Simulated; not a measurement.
# CH₄FInSe: a spread of methods and bases, part 2 of 2

Gaussian basis; the settings change from run to run. Earlier steps stand in the parts before.

## Step 7: HSE06/x2c-TZVPPall

Options: multiplicity 3, restricted open-shell orbitals.

File in.yaml:

```yaml
crystal:
  periodic: [false, false, false]
  atoms:
    - {symbol: C, position_ang: [-0.524820, 1.295277, -0.453094]}
    - {symbol: Se, position_ang: [-0.556288, 0.528608, 1.358248]}
    - {symbol: In, position_ang: [0.584360, -1.594339, 0.834880]}
    - {symbol: F, position_ang: [0.990316, -1.550169, -1.088767]}
    - {symbol: H, position_ang: [-1.554303, 1.471244, -0.756465]}
    - {symbol: H, position_ang: [0.021044, 2.234749, -0.405892]}
    - {symbol: H, position_ang: [-0.039000, 0.609991, -1.143873]}
    - {symbol: H, position_ang: [1.078711, -2.995361, 1.654953]}
basis:
  gaussian: {orbitals: x2c-TZVPPall}
magnetization: {spin_polarized: false, initial_magnetization: 2}
hamiltonian: {xc: {name: HSE06}}
output: {forces: true}
```

Run with:

```sh
$ dft run in.yaml --threads 4 --pin off --events-out ev --progress --plain --max-ram 10444MiB
```

Log, cut to the lines that bear on the results:

```text
Functional definition: HSE06
  name "HSE06"
  cite "Heyd, Scuseria & Ernzerhof, J. Chem. Phys. 118, 8207 (2003) doi:10.1063/1.1564060"
  cite "Krukau, Vydrov, Izmaylov & Scuseria, J. Chem. Phys. 125, 224106 (2006) doi:10.1063/1.2404663"
  cite "Heyd & Scuseria, J. Chem. Phys. 120, 7274 (2004) doi:10.1063/1.1668634"
  cite "Ernzerhof & Perdew, J. Chem. Phys. 109, 3313 (1998) doi:10.1063/1.476928"
  cite "Perdew, Burke & Ernzerhof, Phys. Rev. Lett. 77, 3865 (1996) doi:10.1103/PhysRevLett.77.3865"
  parent pbe
[...]
  # The whole range is PBE's own exchange, as in plane waves. The composition of these papers is wPBEh.
[...]
1674 factors; their error is unknown
105 factors; integrals over basis functions are off by at most 3.5e-7 eV
[...]
mean field -229952.90018641 eV, -8450.6132141765 hartree, gradient 9.9e-7 eV, S^2 2.000000; 11 other end points of the search recorded, 0 dependent functions left out
[...]
reference -229952.90023418 eV, -8450.6132159322 hartree; 52, 50 occupied and 174, 176 virtual orbitals, 1674 factors
Total energy: -229952.90023418 eV, -8450.6132159322 hartree
Relativity: scalar
Atom 0 at    -0.524820     1.295277    -0.453094 Å, force     0.080907    -0.437374     0.187129 eV/Å
Atom 1 at    -0.556288     0.528608     1.358248 Å, force    -1.047552     3.790601     0.359631 eV/Å
Atom 2 at     0.584360    -1.594339     0.834880 Å, force    -0.821066    -3.500869    -0.919745 eV/Å
Atom 3 at     0.990316    -1.550169    -1.088767 Å, force     0.730493     0.469215    -0.692714 eV/Å
Atom 4 at    -1.554303     1.471244    -0.756465 Å, force    -0.083927     0.083809     0.164016 eV/Å
Atom 5 at     0.021044     2.234749    -0.405892 Å, force    -0.049165     0.109918     0.194849 eV/Å
Atom 6 at    -0.039000     0.609991    -1.143873 Å, force     0.061007    -0.262100     0.042608 eV/Å
Atom 7 at     1.078711    -2.995361     1.654953 Å, force     1.129302    -0.253200     0.664226 eV/Å
Dipole moment:    -0.212540     1.125973     0.424202 e Å
```

It took 79 s on 4 threads of Arm Neoverse V1, shared host; peak memory 1.8 GiB.

Largest force 3.949 eV/Å, dipole 5.87 D.

## Step 8: wB97/x2c-TZVPPall

Set apart from the defaults: charge +1, multiplicity 2, restricted open-shell orbitals, finite nuclei.

in.yaml, as its differences from that of step 7:

```diff
@@ -12,5 +12,6 @@
 basis:
-  gaussian: {orbitals: x2c-TZVPPall}
-magnetization: {spin_polarized: false, initial_magnetization: 2}
-hamiltonian: {xc: {name: HSE06}}
+  gaussian: {orbitals: x2c-TZVPPall, nuclear_model: gaussian}
+total_charge: 1
+magnetization: {spin_polarized: false, initial_magnetization: 1}
+hamiltonian: {xc: {name: wB97}}
 output: {forces: true}
```

The command is unchanged.

Log, cut to the lines that bear on the results:

```text
Functional definition: wB97
  name "wB97"
  cite "Chai & Head-Gordon, J. Chem. Phys. 128, 084106 (2008) doi:10.1063/1.2834918"
  cite "Becke, J. Chem. Phys. 107, 8554 (1997) doi:10.1063/1.475007"
[...]
  # The coefficients of nought are those of the uniform gas.
[...]
      + integral(e_c_pw_opposite_spin*poly(b97_u_opposite, 1, cos1, cos2, cos3, cos4))
1504 factors; their error is unknown
378 factors; integrals over basis functions are off by at most 5.1e-5 eV
[...]
mean field -229984.40507541 eV, -8451.7709974927 hartree, gradient 5.4e-5 eV, S^2 0.750000; 3 other end points of the search recorded, 0 dependent functions left out
[...]
reference -229984.40506452 eV, -8451.7709970925 hartree; 51, 50 occupied and 175, 176 virtual orbitals, 1504 factors
Total energy: -229984.40506452 eV, -8451.7709970925 hartree
Relativity: scalar
Atom 0 at    -0.524820     1.295277    -0.453094 Å, force     0.194623    -0.502468     0.225322 eV/Å
Atom 1 at    -0.556288     0.528608     1.358248 Å, force    -0.726037     1.715493    -0.461539 eV/Å
Atom 2 at     0.584360    -1.594339     0.834880 Å, force     1.220958    -2.147643    -0.829073 eV/Å
Atom 3 at     0.990316    -1.550169    -1.088767 Å, force    -0.336843     0.398623     0.650187 eV/Å
Atom 4 at    -1.554303     1.471244    -0.756465 Å, force    -0.184419     0.085209     0.171333 eV/Å
Atom 5 at     0.021044     2.234749    -0.405892 Å, force    -0.021443     0.164621     0.207737 eV/Å
Atom 6 at    -0.039000     0.609991    -1.143873 Å, force     0.051724    -0.109200     0.002346 eV/Å
Atom 7 at     1.078711    -2.995361     1.654953 Å, force    -0.198563     0.395365     0.033687 eV/Å
Dipole moment:    -0.439699     0.686270     0.487157 e Å
```

Wall time 27 s (4 threads of Arm Neoverse V1, shared host); peak memory 0.83 GiB.

Largest force 2.606 eV/Å.

## Step 9: LC-wPBE/x2c-TZVPPall

Set apart from the defaults: finite nuclei.

in.yaml, as its differences from that of step 8:

```diff
@@ -13,5 +13,3 @@
   gaussian: {orbitals: x2c-TZVPPall, nuclear_model: gaussian}
-total_charge: 1
-magnetization: {spin_polarized: false, initial_magnetization: 1}
-hamiltonian: {xc: {name: wB97}}
+hamiltonian: {xc: {name: LC-wPBE}}
 output: {forces: true}
```

Launched as before.

Log, cut to the lines that bear on the results:

```text
Functional definition: LC-wPBE
  name "LC-wPBE"
  cite "Vydrov & Scuseria, J. Chem. Phys. 125, 234109 (2006) doi:10.1063/1.2409292"
  cite "Heyd & Scuseria, J. Chem. Phys. 120, 7274 (2004) doi:10.1063/1.1668634"
  cite "Ernzerhof & Perdew, J. Chem. Phys. 109, 3313 (1998) doi:10.1063/1.476928"
  cite "Perdew, Burke & Ernzerhof, Phys. Rev. Lett. 77, 3865 (1996) doi:10.1103/PhysRevLett.77.3865"
  parent pbe
[...]
1504 factors; their error is unknown
378 factors; integrals over basis functions are off by at most 5.1e-5 eV
[...]
mean field -229951.60333895 eV, -8450.5655559116 hartree, gradient 8.2e-5 eV, S^2 0.000000; 0 other end points of the search recorded, 0 dependent functions left out
[...]
reference -229951.60333896 eV, -8450.5655559118 hartree; 51, 51 occupied and 175, 175 virtual orbitals, 1504 factors
Total energy: -229951.60333896 eV, -8450.5655559118 hartree
Relativity: scalar
Atom 0 at    -0.524820     1.295277    -0.453094 Å, force    -0.000817    -0.138146     0.299882 eV/Å
Atom 1 at    -0.556288     0.528608     1.358248 Å, force     0.153592    -0.156884    -0.351006 eV/Å
Atom 2 at     0.584360    -1.594339     0.834880 Å, force    -0.072285     0.155453    -0.009925 eV/Å
Atom 3 at     0.990316    -1.550169    -1.088767 Å, force    -0.012696    -0.028836     0.119336 eV/Å
Atom 4 at    -1.554303     1.471244    -0.756465 Å, force     0.076957    -0.008208     0.007038 eV/Å
Atom 5 at     0.021044     2.234749    -0.405892 Å, force    -0.038656    -0.064116    -0.018365 eV/Å
Atom 6 at    -0.039000     0.609991    -1.143873 Å, force    -0.040548     0.071264     0.027232 eV/Å
Atom 7 at     1.078711    -2.995361     1.654953 Å, force    -0.065547     0.169473    -0.074192 eV/Å
Dipole moment:    -0.064577    -0.007535     0.306070 e Å
```

Wall time 4.8 s (4 threads of Arm Neoverse V1, shared host).

Largest force 0.414 eV/Å, dipole 1.50 D.

## Step 10: LC-wPBE/def2-TZVPP

Set apart from the defaults: unrestricted orbitals, relativity set to none.

in.yaml, as its differences from that of step 9:

```diff
@@ -12,4 +12,5 @@
 basis:
-  gaussian: {orbitals: x2c-TZVPPall, nuclear_model: gaussian}
-hamiltonian: {xc: {name: LC-wPBE}}
+  gaussian: {orbitals: def2-TZVPP}
+magnetization: {spin_polarized: true, initial_magnetization: 0}
+hamiltonian: {xc: {name: LC-wPBE}, pseudopotentials: {relativity: none}}
 output: {forces: true}
```

Same command.

Log, cut to the lines that bear on the results:

```text
Functional definition: LC-wPBE
  name "LC-wPBE"
  cite "Vydrov & Scuseria, J. Chem. Phys. 125, 234109 (2006) doi:10.1063/1.2409292"
  cite "Heyd & Scuseria, J. Chem. Phys. 120, 7274 (2004) doi:10.1063/1.1668634"
  cite "Ernzerhof & Perdew, J. Chem. Phys. 109, 3313 (1998) doi:10.1063/1.476928"
  cite "Perdew, Burke & Ernzerhof, Phys. Rev. Lett. 77, 3865 (1996) doi:10.1103/PhysRevLett.77.3865"
  parent pbe
[...]
1347 factors; their error is unknown
415 factors; integrals over basis functions are off by at most 2.1e-5 eV
[...]
mean field -74335.76362579 eV, -2731.7889266576 hartree, gradient 6.0e-5 eV, S^2 0.000000; 0 other end points of the search recorded, 0 dependent functions left out
[...]
reference -74335.76362580 eV, -2731.7889266579 hartree; 37, 37 occupied and 179, 179 virtual orbitals, 1347 factors
Total energy: -74335.76362580 eV, -2731.7889266579 hartree
Atom 0 at    -0.524820     1.295277    -0.453094 Å, force    -0.013197    -0.120913     0.318205 eV/Å
Atom 1 at    -0.556288     0.528608     1.358248 Å, force     0.170590    -0.185516    -0.365339 eV/Å
Atom 2 at     0.584360    -1.594339     0.834880 Å, force    -0.054317     0.118252    -0.009892 eV/Å
Atom 3 at     0.990316    -1.550169    -1.088767 Å, force    -0.023452    -0.027491     0.164821 eV/Å
Atom 4 at    -1.554303     1.471244    -0.756465 Å, force     0.078707    -0.001637    -0.003277 eV/Å
Atom 5 at     0.021044     2.234749    -0.405892 Å, force    -0.041022    -0.059538    -0.029620 eV/Å
Atom 6 at    -0.039000     0.609991    -1.143873 Å, force    -0.038935     0.069153     0.024641 eV/Å
Atom 7 at     1.078711    -2.995361     1.654953 Å, force    -0.078373     0.207690    -0.099540 eV/Å
Dipole moment:    -0.056001    -0.018094     0.290372 e Å
```

It took 6 s on 4 threads of Arm Neoverse V1, shared host; peak memory 0.54 GiB.

Largest force 0.444 eV/Å, dipole 1.42 D, ⟨S²⟩ 0.000.

## Step 11: All runs side by side

```tsv
level	charge	multiplicity	geometry	functions	energy (eV)	time
revPBE0/def2-SVPD	0	1	relaxed	148	-74328.702	2.3 s
r2SCAN0/x2c-TZVPPall	0	1	relaxed	226	-229974.020	55 s
SVWN5/def2-SVP	0	1	relaxed	106	-74203.879	0.75 s
RPBE/def2-TZVP	1	2	shaken	184	-74336.081	6.5 s
revPBE/def2-SVP	0	1	relaxed	106	-74327.641	1.8 s
HSE06/x2c-TZVPPall	0	3	relaxed	226	-229952.900	79 s
wB97/x2c-TZVPPall	1	2	relaxed	226	-229984.405	27 s
LC-wPBE/x2c-TZVPPall	0	1	relaxed	226	-229951.603	4.8 s
LC-wPBE/def2-TZVPP	0	1	relaxed	216	-74335.764	6 s
```

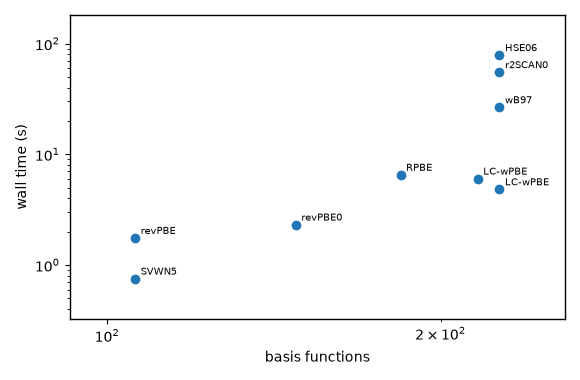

Wall time against the number of basis functions (shared host).

## Step 12: What came out

The summary covers parts 1 to 2.

| quantity | value |
| --- | --- |
| runs | 9 |
| quickest | SVWN5/def2-SVP, 0.75 s |
| slowest | HSE06/x2c-TZVPPall, 79 s |
| spread of total energies, same state and geometry | 155770.1 eV |
| dipole, same state and geometry | 1.28 to 1.53 D |

In words: HSE06/x2c-TZVPPall took 105 times as long as SVWN5/def2-SVP. The jobs differ in tasks and options as well as level. The totals spread over 155770 eV; they can't be compared across methods or bases. Some of these runs are scalar-relativistic and others not, which shifts the totals of all-electron atoms past neon by several eV an atom and more; core potentials, where a basis has them, take the core out of the total altogether. At the PBE0-D4/def2-TZVP geometry and in the same state, the sound runs without point charges leave forces up to 0.90 eV/Å (revPBE/def2-SVP). At that geometry and state the dipole changes by 20 % between the lowest and highest value.
